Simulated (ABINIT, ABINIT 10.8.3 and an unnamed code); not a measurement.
## SiC (P6_3mc): one GW calculation in two programs

At matched settings, how closely do two programs agree for SiC (P6_3mc)?

Calculated with ABINIT 10.8.3 and the unnamed code; PBE and many-body steps on it, plane waves.

## Step 1: Starting point

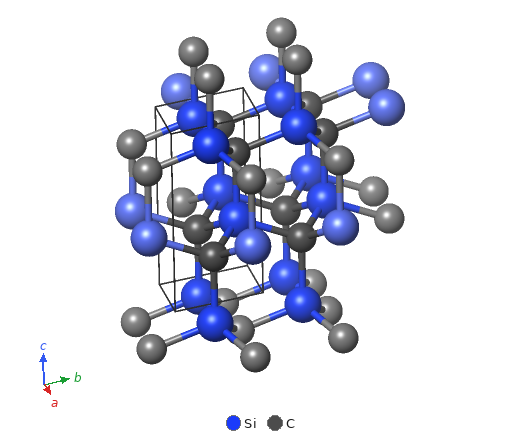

The cell as given, slightly off an axis (silicon blue, carbon dark grey). 2×2×1 cells are drawn. Some periodic images of atoms are drawn too.

Coordinates:

```cif
data_structure
_symmetry_space_group_name_H-M 'P6_3mc'
_symmetry_Int_Tables_number 186
_cell_length_a 3.0735
_cell_length_b 3.0735
_cell_length_c 5.0452
_cell_angle_alpha 90.000
_cell_angle_beta 90.000
_cell_angle_gamma 120.000
_cell_volume 41.27
loop_
_atom_site_label
_atom_site_type_symbol
_atom_site_symmetry_multiplicity
_atom_site_Wyckoff_symbol
_atom_site_fract_x
_atom_site_fract_y
_atom_site_fract_z
_atom_site_occupancy
Si1 Si 2 b 0.33333 0.66667 0.49960 1
C1 C 2 b 0.33333 0.66667 0.87540 1
```

The cell and positions are those that the Materials Project relaxed with its own functionals (PBE, PBE+U or r2SCAN), kept fixed.

## Step 2: Empty states on the mesh, 6×6×4 mesh, 552 bands

This step: ABINIT 10.8.3; DFT, PBE, plane waves, norm-conserving pseudopotentials.

The sums over transitions need many empty states on a uniform mesh; this step solves for them.

run.abi reads:

```
acell 3*1.0 Angstrom
rprim 
  3.073513928196 0.000000000001 0.000000000000
  -1.536756964099 2.661741140703 0.000000000000
  0.000000000000 0.000000000000 5.045247710000
ntypat 2
znucl 14 6
natom 4
typat 1 1 2 2
xred 
  0.333333333333 0.666666666667 0.499602400000
  0.666666666667 0.333333333333 0.999602400000
  0.333333333333 0.666666666667 0.875397600000
  0.666666666667 0.333333333333 0.375397600000
pp_dirpath "pseudos"
pseudos "Si.upf, C.upf"
ecut 37
ngkpt 6 6 4
nshiftk 1
shiftk 0 0 0
kptopt 1
chksymbreak 0
irdden 1
istwfk *1
nband 552
prtvol 0
optdriver 6
gwr_task "HDIAGO"
paral_kgb 0
occopt 1
indata_prefix "in"
outdata_prefix "out"
tmpdata_prefix "tmp"
```

Command:

```sh
OMP_NUM_THREADS=1 mpirun -n 8 abinit run.abi > log
```

The program printed:

```text
.Version 10.8.3 of ABINIT. v10.8.2 released Aug 2026.

 Symmetries : space group P6_3 m c (#186); Bravais hP (primitive hexag.)
[... echo of the input left out ...]
== DATASET  1 ==================================================================
-   mpi_nproc: 8, omp_nthreads: 1 (-1 if OMP is not activated)

--- !DatasetInfo
iteration_state: {dtset: 1, }
dimensions: {natom: 4, nkpt: 21, mband: 552, nsppol: 1, nspinor: 1, nspden: 1, mpw: 3015, }
cutoff_energies: {ecut:  37.0, pawecutdg:  -1.0, }
[...]
Indirect band gap semiconductor
 Fundamental gap:     2.275 (eV)
   VBM:     7.012 (eV) at k: [ 0.0000E+00,  0.0000E+00,  0.0000E+00]
   CBM:     9.287 (eV) at k: [ 3.3333E-01,  3.3333E-01,  0.0000E+00]
 Direct gap:         3.985 (eV) at k: [ 5.0000E-01,  0.0000E+00,  0.0000E+00]

== END DATASET(S) ==============================================================
================================================================================

 -outvars: echo values of variables after computation  --------
           etotal      0.0000000000E+00
            nband         552
             nkpt          21
          spgroup         186
 [... the other variables as echoed above ...]

 Calculation completed.
```

It took 70 s on 8 MPI ranks of Arm Neoverse V1, shared host; peak memory 4.5 GiB; 9.3 min of CPU time.

This step gave:

- gap: 2.275 eV
- k of the valence top: 0, 0, 0
- k of the conduction bottom: 0.3333, 0.3333, 0
- least direct gap: 3.985 eV
- k points computed: 21
- lowest point of the top converged band, above the valence top: 296.0338 eV

On this mesh the gap is 2.275 eV.

The density comes from a self-consistent run that is not shown.

## Step 3: Screening, 6×6×4 mesh, 226 bands, screening to 247.6 eV

The RPA dielectric matrix is built and inverted for each q.

This step: RPA screening on PBE, plane waves, norm-conserving pseudopotentials.

run.abi: that of step 2 with these lines changed.

```diff
@@ -22,10 +22,11 @@
 chksymbreak 0
-irdden 1
 istwfk *1
-nband 552
-prtvol 0
-optdriver 6
-gwr_task "HDIAGO"
-paral_kgb 0
 occopt 1
+irdwfk 1
+optdriver 3
+nband 226
+ecuteps 9.1
+inclvkb 2
+awtr 1
+symchi 1
 indata_prefix "in"
```

The program printed:

```text
.Version 10.8.3 of ABINIT. v10.8.2 released Aug 2026.

 Symmetries : space group P6_3 m c (#186); Bravais hP (primitive hexag.)
[... echo of the input left out ...]
== DATASET  1 ==================================================================
-   mpi_nproc: 8, omp_nthreads: 1 (-1 if OMP is not activated)

--- !DatasetInfo
iteration_state: {dtset: 1, }
dimensions: {natom: 4, nkpt: 21, mband: 226, nsppol: 1, nspinor: 1, nspden: 1, mpw: 3015, }
cutoff_energies: {ecut:  37.0, pawecutdg:  -1.0, }
electrons: {nelect:   1.60000000E+01, charge:   0.00000000E+00, occopt:   1.00000000E+00, tsmear:   1.00000000E-02, }

 SCREENING: Calculation of the susceptibility and dielectric matrices

 Based on a program developped by R.W. Godby, V. Olevano, G. Onida, and L. Reining.
 Incorporated in ABINIT by V. Olevano, G.-M. Rignanese, and M. Torrent.
.Using double precision arithmetic ; gwpc =  8

[... cell and pseudopotentials left out ...]
--------------------------------------------------------------------------------

 ==== K-mesh for the wavefunctions ====
 Number of points in the irreducible wedge :    21
[... list of points left out ...]
 Together with 12 symmetry operations and time-reversal symmetry
 yields   144 points in the full Brillouin Zone.

 ==== Q-mesh for the screening function ====
 Number of points in the irreducible wedge :    21
[... list of points left out ...]
 Together with 12 symmetry operations and time-reversal symmetry
 yields   144 points in the full Brillouin Zone.

 setmesh: FFT mesh size selected  =    24x   24x   40
          total number of points  =        23040

 vcoul_init : cutoff-mode = AUXILIARY_FUNCTION
 q-points for optical limit:   1
     1)      0.000010    0.000020    0.000030

- screening: taking advantage of time-reversal symmetry
- Maximum band index for partially occupied states nbvw = 8
- Remaining bands to be divided among processors   nbcw = 218
- Number of bands treated by each node ~27

 Number of electrons calculated from density =   16.0000; Expected =   16.0000
 average of density, n =  0.057443
 r_s =    1.6078
 omega_plasma =   23.1193 [eV]

 calculating chi0 at frequencies [eV] :
  1    0.000000E+00    0.000000E+00
  2    0.000000E+00    2.311935E+01

--------------------------------------------------------------------------------
  q-point number  1        q = ( 0.000000, 0.000000, 0.000000) [r.l.u.]
--------------------------------------------------------------------------------
[... chi0 elements left out ...]
 For q-point:  0.000010 0.000020 0.000030
  dielectric constant =   6.8555
  dielectric constant without local fields =   7.5087

  Average fulfillment of the sum rule on Im[epsilon] for q-point    1 :     93.88  [%]
[... wings left out ...]
  q-point number  2        q = ( 0.166667, 0.000000, 0.000000) [r.l.u.]
--------------------------------------------------------------------------------
[... chi0 elements left out ...]
  Average fulfillment of the sum rule on Im[epsilon] for q-point    2 :     96.15  [%]

 [... 19 further q-points ...]
```

Run time: 4.5 min. Hardware: 8 MPI ranks; peak memory 3.2 GiB; 36 min of CPU time.

This step gave:

* ε∞ with local fields, on this mesh, along the program's q direction: 6.856
* the same without local fields: 7.509
* plasma frequency: 23.12 eV
* plane waves in the screening matrix: 373

Local fields lower ε∞ by 9 %.

## Step 4: ABINIT, norm-conserving, Godby-Needs plasmon pole

The self-energy is evaluated for the states that the input lists, and the levels follow from it, in one-shot runs by the linearised quasiparticle equation.

This step: G0W0 on PBE, plane waves, norm-conserving pseudopotentials.

run.abi: that of step 3 with these lines changed.

```diff
@@ -25,8 +25,19 @@
 irdwfk 1
-optdriver 3
+optdriver 4
 nband 226
+gwcalctyp 0
+ecutsigx 37
+symsigma 1
+nkptgw 3
+kptgw 
+  0.0000000000 0.0000000000 0.0000000000
+  0.3333333333 0.3333333333 0.0000000000
+  0.5000000000 0.0000000000 0.0000000000
+bdgw 
+  7 10
+  6 10
+  7 10
 ecuteps 9.1
-inclvkb 2
-awtr 1
-symchi 1
+irdscr 1
+ppmodel 1
 indata_prefix "in"
```

The program printed:

```text
.Version 10.8.3 of ABINIT. v10.8.2 released Aug 2026.

 Symmetries : space group P6_3 m c (#186); Bravais hP (primitive hexag.)
[... echo of the input left out ...]
== DATASET  1 ==================================================================
-   mpi_nproc: 8, omp_nthreads: 1 (-1 if OMP is not activated)

--- !DatasetInfo
iteration_state: {dtset: 1, }
dimensions: {natom: 4, nkpt: 21, mband: 226, nsppol: 1, nspinor: 1, nspden: 1, mpw: 3015, }
cutoff_energies: {ecut:  37.0, pawecutdg:  -1.0, }
electrons: {nelect:   1.60000000E+01, charge:   0.00000000E+00, occopt:   1.00000000E+00, tsmear:   1.00000000E-02, }

 SIGMA: Calculation of the GW corrections

 Based on a program developped by R.W. Godby, V. Olevano, G. Onida, and L. Reining.
 Incorporated in ABINIT by V. Olevano, G.-M. Rignanese, and M. Torrent.
.Using double precision arithmetic ; gwpc =  8

[... cell and pseudopotentials left out ...]
--------------------------------------------------------------------------------

 ==== K-mesh for the wavefunctions ====
 Number of points in the irreducible wedge :    21
[... list of points left out ...]
 Together with 12 symmetry operations and time-reversal symmetry
 yields   144 points in the full Brillouin Zone.

 ==== Q-mesh for screening function ====
 Number of points in the irreducible wedge :    21
[... list of points left out ...]
 Together with 12 symmetry operations and time-reversal symmetry
 yields   144 points in the full Brillouin Zone.

 vcoul_init : cutoff-mode = AUXILIARY_FUNCTION
 q-points for optical limit:   1
     1)      0.000010    0.000020    0.000030
 setmesh: FFT mesh size selected  =    27x   27x   54
          total number of points  =        39366

 Number of electrons calculated from density =   16.0000; Expected =   16.0000
 average of density, n =  0.057443
 r_s =    1.6078
 omega_plasma =   23.1193 [eV]

 === KS Band Gaps ===
  >>>> For spin  1
   Minimum direct gap =   3.9851 [eV], located at k-point      :   0.5000  0.0000  0.0000
   Fundamental gap    =   2.2753 [eV], Top of valence bands at :   0.0000  0.0000  0.0000
                                       Bottom of conduction at :   0.3333  0.3333  0.0000
 SIGMA fundamental parameters:
 PLASMON POLE MODEL  1
 number of plane-waves for SigmaX                 2973
 number of plane-waves for SigmaC and W            373
 number of plane-waves for wavefunctions          2973
 number of bands                                   226
 number of independent spin polarizations            1
 number of spinorial components                      1
 number of k-points in IBZ                          21
 number of q-points in IBZ                          21
 number of symmetry operations                      12
 number of k-points in BZ                          144
 number of q-points in BZ                          144
 number of frequencies for dSigma/dE                 9
 frequency step for dSigma/dE [eV]                0.25
 number of omega for Sigma on real axis              0
 max omega for Sigma on real axis  [eV]           0.00
 zcut for avoiding poles [eV]                     0.10

 EPSILON^-1 parameters (SCR file):
 dimension of the eps^-1 matrix on file            373
 dimension of the eps^-1 matrix used               373
 number of plane-waves for wavefunctions          2973
 number of bands                                   226
 number of q-points in IBZ                          21
 number of frequencies                               2
 number of real frequencies                          1
 number of imag frequencies                          1

 matrix elements of self-energy operator (all in [eV])

 Perturbative Calculation

--- !SelfEnergy_ee
iteration_state: {dtset: 1, }
kpoint     : [   0.000,    0.000,    0.000, ]
spin       : 1
KS_gap     :    4.820
QP_gap     :    5.720
Delta_QP_KS:    0.900
data: !SigmaeeData |
     Band     E0 <VxcDFT>   SigX SigC(E0)      Z dSigC/dE  Sig(E)    E-E0       E
        7   7.012 -15.027 -17.600   1.840   0.792  -0.263 -15.607  -0.580   6.432
        8   7.012 -15.027 -17.600   1.840   0.792  -0.263 -15.607  -0.580   6.432
        9  11.832 -12.163  -6.994  -4.773   0.806  -0.240 -11.843   0.320  12.152
       10  13.231 -12.779  -7.194  -5.230   0.793  -0.262 -12.498   0.281  13.513

--- !SelfEnergy_ee
iteration_state: {dtset: 1, }
kpoint     : [   0.333,    0.333,    0.000, ]
spin       : 1
KS_gap     :    6.117
QP_gap     :    7.194
Delta_QP_KS:    1.077
data: !SigmaeeData |
     Band     E0 <VxcDFT>   SigX SigC(E0)      Z dSigC/dE  Sig(E)    E-E0       E
        6   2.959 -13.062 -17.039   2.807   0.780  -0.281 -13.975  -0.913   2.045
        7   2.959 -13.062 -17.039   2.807   0.780  -0.281 -13.975  -0.913   2.045
[...]
--- !SelfEnergy_ee
iteration_state: {dtset: 1, }
kpoint     : [   0.500,    0.000,    0.000, ]
spin       : 1
KS_gap     :    3.985
QP_gap     :    4.922
Delta_QP_KS:    0.937
data: !SigmaeeData |
     Band     E0 <VxcDFT>   SigX SigC(E0)      Z dSigC/dE  Sig(E)    E-E0       E
[...]
8   5.813 -14.520 -17.600   2.157   0.789  -0.267 -15.249  -0.729   5.084
        9   9.798 -10.579  -6.048  -4.277   0.821  -0.218 -10.371   0.208  10.006
       10  11.240 -11.760  -6.959  -4.385   0.809  -0.236 -11.423   0.337  11.576

== END DATASET(S) ==============================================================
================================================================================

 -outvars: echo values of variables after computation  --------
           etotal      0.0000000000E+00
            nband         226
             nkpt          21
          spgroup         186
 [... the other variables as echoed above ...]

 Calculation completed.
```

Elapsed: 77 s, on 8 MPI ranks; peak memory 3.9 GiB; 10 min of CPU time.

Numbers from this step:

```
G0W0 gap on the points computed              : 3.011 eV
starting gap on the mesh                     : 2.275 eV
k of the valence top                         : 0, 0, 0
k of the conduction bottom                   : 0.3333, 0.3333, 0
Z at the valence top                         : 0.792
Z at the conduction bottom                   : 0.824
least direct G0W0 gap on the computed points : 4.922 eV
```

The gap on the mesh goes from 2.28 eV to 3.01 eV, a correction of +0.74 eV.

[end of part 1 of 2]

[Paths, hosts, dates, memory and timing lines, banners, echoed tables and standing remarks are left out of the program output.]

[Logs are printed without paths, hosts, clocks, repeated set-up lines and the standing remarks that a program may print on its own settings, such as how far it seeks lower states.]

[Runs of the session that timed out or met a known fault of the program may be left out.]

[Hosts, paths, dates, database ids (printed as entryN), source tags and the programs' standing remarks are cut or masked in the printed files.]

[G0W0 gaps are taken among the corrected bands and points alone; a level outside them can change the order at an edge.]

[Where the unnamed code stands beside ABINIT at settings called matched, ABINIT's density can come from a denser mesh and the files from another edition; pairs whose starting gaps differed by over 0.03 eV were left out, so agreement reads better than it is.]
